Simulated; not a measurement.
# AsF+ (doublet): one geometry, many settings

What do other methods and options give for AsF+ (doublet) at this geometry, and how long do they take?

Computed with an electronic-structure code, Gaussian basis. Level: the settings change from run to run.

4 further runs of the same task are left out: 2 that didn't finish, 2 set aside as unsound or not needed.

## (1) The system

The geometry is a PBE0/def2-TZVP stationary point (not a proven minimum). No spin-orbit coupling is included. The filled d shell of As may be among the frozen orbitals whatever the setting's name suggests; the logs give the count.

2 atoms, charge 1, spin multiplicity 2.

Atoms are counted from 1 here; the program's logs count them from 0.

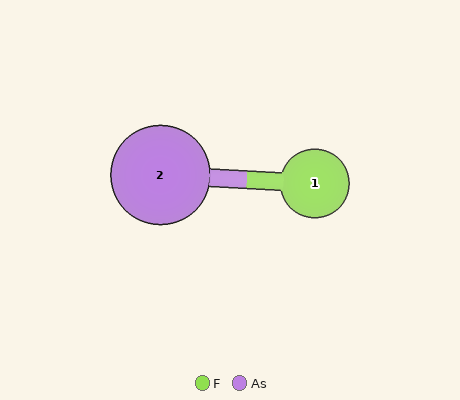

The geometry (fluorine green, arsenic purple); atoms are numbered from 1 in the order of the file.

## (2) CCSD(T) on ROHF/def2-mTZVP

in.yaml

```yaml
crystal:
  periodic: [false, false, false]
  atoms:
    - {symbol: F, position_ang: [0.000000, 0.000000, 0.000000]}
    - {symbol: As, position_ang: [0.000000, 0.000000, 1.659200]}
basis:
  gaussian: {orbitals: def2-mTZVP}
total_charge: 1
magnetization: {spin_polarized: false, initial_magnetization: 1}
correlation: {method: ccsd_t, electrons: outside_noble_gas}
scf: {lower_state_search: off}
```

Command:

```console
$ dft run in.yaml --threads 1 --pin off --events-out ev --progress --plain --max-ram 2393MiB
```

Output:

```text
Functional definition: HF
  name "HF"
  cite "Fock, Z. Phys. 61, 126 (1930) doi:10.1007/BF01340294"
  parent pbe
  exchange = exact_x
  correlation = 0
these checks for a lower state are left out or cut short: stability, starts, cluster_reference, orbital_swaps, neighbouring_geometries, increment
521 factors; integrals over basis functions are off by at most 9.6e-4 eV
mean field evaluation 1: about -63485.8046 eV, gradient 6.8e1 eV
mean field evaluation 2: about -63485.8064 eV, gradient 6.8e1 eV
mean field evaluation 4: about -63493.1707 eV, gradient 7.7e0 eV
mean field evaluation 8: about -63493.3322 eV, gradient 6.1e-1 eV
mean field -63493.33471206 eV, -2333.3370133401 hartree, gradient 3.3e-6 eV, S^2 0.750000; 0 other end points of the search recorded, 0 dependent functions left out
15 core orbitals not correlated: weight in the atoms' cores, before any rotation towards them, 0.998 or more for the frozen orbitals, at most 0.003 for the correlated occupied ones
reference -63493.33471206 eV, -2333.3370133401 hartree; 6, 5 occupied and 34, 35 virtual orbitals, 521 factors
second order -7.38022985 eV of doubles, -0.06842967 eV of singles
cycle   1  -7.31250890 eV  change    1.4e-1 eV  update   1.1e-1
cycle   2  -7.59823537 eV  change   -2.9e-1 eV  update   4.0e-2
cycle   3  -7.68988710 eV  change   -9.2e-2 eV  update   2.3e-2
cycle   4  -7.68735889 eV  change    2.5e-3 eV  update   6.8e-3
cycle   5  -7.68543207 eV  change    1.9e-3 eV  update   3.2e-3
cycle   6  -7.68635319 eV  change   -9.2e-4 eV  update   1.0e-3
cycle   7  -7.68598032 eV  change    3.7e-4 eV  update   3.7e-4
cycle   8  -7.68587071 eV  change    1.1e-4 eV  update   8.8e-5
cycle   9  -7.68592087 eV  change   -5.0e-5 eV  update   4.4e-5
cycle  10  -7.68592257 eV  change   -1.7e-6 eV  update   1.8e-5
cycle  11  -7.68592029 eV  change    2.3e-6 eV  update   8.8e-6
perturbative correction -0.25990094 eV, -0.0095511833 hartree
Total energy: -63501.28053328 eV, -2333.6290168842 hartree
Checks for a lower state left out: stability, starts, cluster_reference, orbital_swaps, neighbouring_geometries, increment
```

It took 4.6 s on 1 thread of Intel Xeon at 2.50GHz, shared host.

From the report: correlation -7.9458 eV; T1 0.027; largest double amplitude 0.07.

## (3) CCSD/cc-pVDZ

in.yaml

```yaml
crystal:
  periodic: [false, false, false]
  atoms:
    - {symbol: F, position_ang: [0.000000, 0.000000, 0.000000]}
    - {symbol: As, position_ang: [0.000000, 0.000000, 1.659200]}
basis:
  gaussian: {orbitals: cc-pVDZ}
total_charge: 1
magnetization: {spin_polarized: false, initial_magnetization: 1}
hamiltonian: {xc: {name: PBE0}}
correlation: {method: ccsd, electrons: valence}
accuracy: high
```

Launched as before.

Output:

```text
Functional definition: PBE0
  name "PBE0"
  cite "Adamo & Barone, J. Chem. Phys. 110, 6158 (1999) doi:10.1063/1.478522"
  cite "Perdew, Burke & Ernzerhof, Phys. Rev. Lett. 77, 3865 (1996) doi:10.1103/PhysRevLett.77.3865"
  parent pbe
  parameter a = 0.25
  parameter kappa = 0.804
  parameter beta = 0.06672455060314922
  exchange = (1 - a)*pbe_x(kappa = kappa, mu = beta*pi^2/3) + a*exact_x
  correlation = pbe_c(beta = beta)
752 factors; integrals over basis functions are off by at most 4.5e-9 eV
mean field evaluation 1: about -63524.2205 eV, gradient 8.5e1 eV
mean field evaluation 2: about -63524.2811 eV, gradient 8.4e1 eV
mean field evaluation 4: about -63534.7547 eV, gradient 2.9e1 eV
mean field evaluation 8: about -63536.9977 eV, gradient 5.7e-1 eV
mean field evaluation 16: about -63536.9985 eV, gradient 5.8e-5 eV
mean field evaluation 32: about -63415.7019 eV, gradient 9.8e1 eV
mean field -63536.99851131 eV, -2334.9416283662 hartree, gradient 8.1e-9 eV, S^2 0.750000; 0 other end points of the search recorded, 0 dependent functions left out
mean field evaluation 64: about -63491.4711 eV, gradient 3.3e-1 eV
10 core orbitals not correlated: weight in the atoms' cores, before any rotation towards them, 1.000 or more for the frozen orbitals, at most 0.000 for the correlated occupied ones
reference -63490.88834377 eV, -2333.2471109638 hartree; 11, 10 occupied and 20, 21 virtual orbitals, 752 factors
second order -8.07440210 eV of doubles, -0.45043319 eV of singles
cycle   1  -7.75775392 eV  change    7.4e-1 eV  update   1.4e-1
cycle   2  -8.17326237 eV  change   -4.2e-1 eV  update   7.7e-2
cycle   3  -8.25799457 eV  change   -8.5e-2 eV  update   1.3e-2
cycle   4  -8.25874437 eV  change   -7.5e-4 eV  update   3.4e-3
cycle   5  -8.25828757 eV  change    4.6e-4 eV  update   1.3e-3
cycle   6  -8.25835001 eV  change   -6.2e-5 eV  update   5.3e-4
cycle   7  -8.25804210 eV  change    3.1e-4 eV  update   2.7e-4
cycle   8  -8.25804239 eV  change   -2.9e-7 eV  update   8.8e-5
cycle   9  -8.25808081 eV  change   -3.8e-5 eV  update   3.6e-5
cycle  10  -8.25806805 eV  change    1.3e-5 eV  update   1.4e-5
cycle  11  -8.25807181 eV  change   -3.8e-6 eV  update   6.5e-6
cycle  12  -8.25807383 eV  change   -2.0e-6 eV  update   2.5e-6
cycle  13  -8.25807340 eV  change    4.2e-7 eV  update   8.2e-7
cycle  14  -8.25807425 eV  change   -8.5e-7 eV  update   2.9e-7
cycle  15  -8.25807397 eV  change    2.9e-7 eV  update   1.2e-7
cycle  16  -8.25807410 eV  change   -1.3e-7 eV  update   6.5e-8
cycle  17  -8.25807410 eV  change   -5.2e-9 eV  update   3.1e-8
cycle  18  -8.25807306 eV  change    1.0e-6 eV  update   9.8e-8
cycle  19  -8.25807305 eV  change    1.4e-8 eV  update   3.9e-8
cycle  20  -8.25807302 eV  change    3.0e-8 eV  update   9.0e-9
cycle  21  -8.25807302 eV  change    3.4e-9 eV  update   3.5e-9
cycle  22  -8.25807302 eV  change  -9.7e-10 eV  update   1.2e-9
Total energy: -63499.14641679 eV, -2333.5505895497 hartree
```

It took 16 s on 1 thread of Intel Xeon at 2.50GHz, shared host.

From the report: correlation -8.2581 eV; T1 0.012; largest double amplitude 0.07. The orbitals are Kohn-Sham ones, so correlation energy and T1 don't compare with those on Hartree-Fock orbitals.

## (4) NEVPT2(1,9)/cc-pVDZ

in.yaml: that of step 3 with these lines changed.

```diff
@@ -9,4 +9,3 @@
 magnetization: {spin_polarized: false, initial_magnetization: 1}
-hamiltonian: {xc: {name: PBE0}}
-correlation: {method: ccsd, electrons: valence}
+correlation: {method: sc_nevpt2, electrons: outside_noble_gas, active_space: {window: {electrons: 1, orbitals: 9}}}
 accuracy: high
```

The command is unchanged.

Output:

```text
Functional definition: HF
  name "HF"
  cite "Fock, Z. Phys. 61, 126 (1930) doi:10.1007/BF01340294"
  parent pbe
  exchange = exact_x
  correlation = 0
752 factors; integrals over basis functions are off by at most 4.5e-9 eV
mean field evaluation 1: about -63484.2602 eV, gradient 6.2e1 eV
mean field evaluation 2: about -63484.3033 eV, gradient 6.2e1 eV
mean field evaluation 4: about -63491.2155 eV, gradient 5.7e0 eV
mean field evaluation 8: about -63491.3562 eV, gradient 3.3e-1 eV
mean field evaluation 16: about -63491.3570 eV, gradient 8.6e-8 eV
mean field evaluation 32: about -63484.0316 eV, gradient 1.5e1 eV
mean field -63491.35702138 eV, -2333.2643345482 hartree, gradient 8.6e-8 eV, S^2 0.750000; 2 other end points of the search recorded, 0 dependent functions left out
reference -63491.35702138 eV, -2333.2643345482 hartree; 21, 20 occupied and 20, 21 virtual orbitals, 752 factors
state -63491.35702138 eV, -2333.2643345482 hartree
state -63491.35702138 eV, -2333.2643345482 hartree; corrected -63498.34574243 eV, -2333.5211653095 hartree
WARN: 8 active orbitals are nearly empty or full. The corrections depend on them more than the energy does, and are more stable in an active space without them
Total energy: -63498.34574243 eV, -2333.5211653095 hartree
```

It took 13 s on 1 thread of Intel Xeon at 2.50GHz, shared host.

From the report: 2 determinants; active occupations 1.00, 0.00, 0.00, 0.00, 0.00, 0.00, 0.00, 0.00, 0.00. The report marks this result as in doubt.

## (5) CCSD/cc-pVDZ

in.yaml

```yaml
crystal:
  periodic: [false, false, false]
  atoms:
    - {symbol: F, position_ang: [0.000000, 0.000000, 0.000000]}
    - {symbol: As, position_ang: [0.000000, 0.000000, 1.659200]}
basis:
  gaussian: {orbitals: cc-pVDZ}
total_charge: 1
magnetization: {spin_polarized: true, initial_magnetization: 1}
hamiltonian: {xc: {name: B3LYP}}
correlation: {method: ccsd, electrons: outside_noble_gas}
output: {forces: true}
```

The command is unchanged.

Output:

```text
Functional definition: B3LYP
  name "B3LYP"
  cite "Stephens, Devlin, Chabalowski & Frisch, J. Phys. Chem. 98, 11623 (1994) doi:10.1021/j100096a001"
  cite "Becke, Phys. Rev. A 38, 3098 (1988) doi:10.1103/PhysRevA.38.3098"
  cite "Lee, Yang & Parr, Phys. Rev. B 37, 785 (1988) doi:10.1103/PhysRevB.37.785"
  cite "Vosko, Wilk & Nusair, Can. J. Phys. 58, 1200 (1980) doi:10.1139/p80-159"
  parameter a0 = 0.2
  parameter ax = 0.72
  parameter ac = 0.81
  exchange = (1 - a0 - ax)*slater_x + ax*b88_x + a0*exact_x
  correlation = (1 - ac)*vwn_rpa_c + ac*lyp_c
458 factors; integrals over basis functions are off by at most 8.4e-4 eV
mean field evaluation 1: about -63534.3659 eV, gradient 6.3e1 eV
mean field evaluation 2: about -63534.3957 eV, gradient 6.3e1 eV
mean field evaluation 4: about -63546.9729 eV, gradient 1.4e1 eV
mean field evaluation 8: about -63548.1651 eV, gradient 1.8e-1 eV
mean field evaluation 16: about -63548.1652 eV, gradient 2.8e-5 eV
mean field evaluation 32: about -63491.5775 eV, gradient 4.1e1 eV
mean field -63548.16524237 eV, -2335.3519981635 hartree, gradient 1.7e-6 eV, S^2 0.752253; 1 other end points of the search recorded, 0 dependent functions left out
15 core orbitals not correlated: weight in the atoms' cores, before any rotation towards them, 0.997 or more for the frozen orbitals, at most 0.003 for the correlated occupied ones
reference -63490.86567008 eV, -2333.2462777211 hartree; 6, 5 occupied and 20, 21 virtual orbitals, 458 factors
second order -7.66908642 eV of doubles, -0.36390807 eV of singles
cycle   1  -7.26217951 eV  change    7.5e-1 eV  update   1.4e-1
cycle   2  -7.68394299 eV  change   -4.2e-1 eV  update   8.2e-2
cycle   3  -7.77000939 eV  change   -8.6e-2 eV  update   1.2e-2
cycle   4  -7.77241146 eV  change   -2.4e-3 eV  update   3.3e-3
cycle   5  -7.77228121 eV  change    1.3e-4 eV  update   1.1e-3
cycle   6  -7.77252749 eV  change   -2.5e-4 eV  update   4.1e-4
cycle   7  -7.77241713 eV  change    1.1e-4 eV  update   1.9e-4
cycle   8  -7.77244484 eV  change   -2.8e-5 eV  update   7.0e-5
cycle   9  -7.77248024 eV  change   -3.5e-5 eV  update   2.8e-5
cycle  10  -7.77246889 eV  change    1.1e-5 eV  update   1.1e-5
cycle  11  -7.77246837 eV  change    5.2e-7 eV  update   5.0e-6
cycle  12  -7.77246919 eV  change   -8.2e-7 eV  update   2.2e-6
cycle  13  -7.77246775 eV  change    1.4e-6 eV  update   7.0e-7
the calculation of the forces begins
Total energy: -63498.63813783 eV, -2333.5319106426 hartree
Atom 0 at     0.000000     0.000000     0.000000 Å, force     0.000000     0.000000    -1.297418 eV/Å
Atom 1 at     0.000000     0.000000     1.659200 Å, force     0.000000    -0.000000     1.297418 eV/Å
Dipole moment:    -0.000000     0.000000     0.533266 e Å
```

It took 15 s on 1 thread of Intel Xeon at 2.50GHz, shared host.

From the report: ⟨S²⟩ of the determinant 0.752 (pure doublet: 0.75); correlation -7.7725 eV; T1 0.013; largest double amplitude 0.07. The orbitals are Kohn-Sham ones, so correlation energy and T1 don't compare with those on Hartree-Fock orbitals.

(Continued in part 2 of 2.)
